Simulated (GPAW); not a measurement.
Consider MoS2.

The calculation's input:

```
from ase.dft.bandgap import bandgap
from ase.io import read, write
from ase.units import Bohr, GPa
from gpaw import GPAW, PW
from gpaw.elf import elf_from_dft_calculation

atoms = read('MoS2.xyz')

calc = GPAW(mode=PW(600),
            xc='PBE',
            kpts={'size': (9, 9, 4), 'gamma': True},
            occupations={'name': 'methfessel-paxton', 'order': 0, 'width': 0.02},
            nbands=25,
            convergence={'density': 1e-05, 'energy': 1e-05},
            maxiter=150,
            txt='gpaw.txt')
atoms.calc = calc
energy = atoms.get_potential_energy()
forces = atoms.get_forces()
stress = atoms.get_stress()
calc.write('gs.gpw')
write('result.traj', atoms)
print(f'Energy: {energy:.6f} eV')
print('Forces (eV/A):')
print(forces.round(4))
print('Stress (GPa):', (stress / GPa).round(3))
print('Fermi level:', round(calc.get_fermi_level(), 4), 'eV')
print(f'Gap: {bandgap(calc)[0]:.4f} eV, direct: {bandgap(calc, direct=True)[0]:.4f} eV')

# fields on the real-space grid
write('density.cube', atoms, data=calc.get_pseudo_density() * Bohr**3)
write('potential.cube', atoms, data=calc.get_electrostatic_potential())
write('elf.cube', atoms, data=elf_from_dft_calculation(calc).data)
```

Command:

```sh
OMP_NUM_THREADS=1 python run.py
```

Below, planes, directions and counts refer to the conventional cell (a = 3.23 Å, b = 3.23 Å, c = 6.31 Å, α = 90.00°, β = 90.00°, γ = 120.00°).

Space group P-3m1; a structure from a database of computed crystals, not necessarily the ambient phase; not relaxed (largest force 0.3 eV/Å).

Computed with GPAW 26.7.0, Kohn-Sham DFT of a periodic cell, PBE, GPAW PAW data sets (gpaw-data 1.2.1).

Q: What can the converged valence pseudo-density and electron localisation function tell about the bonding?

A: Mo–S (2.42 Å): ρ at the midpoint is about 0.56 e/Å³; the ELF peaks at about 0.80 in the valence shell of S, 0.8 Å from its nucleus, and is about 0.40 at the midpoint.

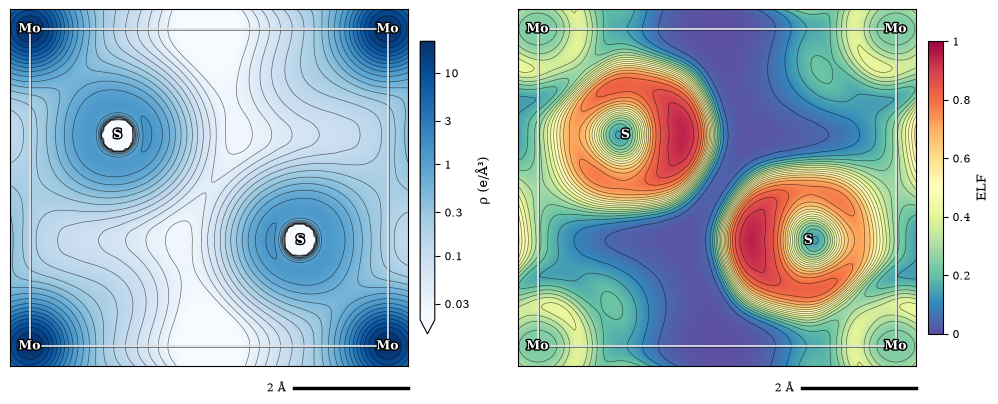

Computed valence pseudo-density and electron localisation function on the (110) plane of the conventional cell, in this order. 

Cost: the PBE single point behind this (3 atoms in its input) needed 33 s of wall time on one thread of AMD EPYC 7R43 (Zen 3). The host was shared with other jobs, which can slow a run.
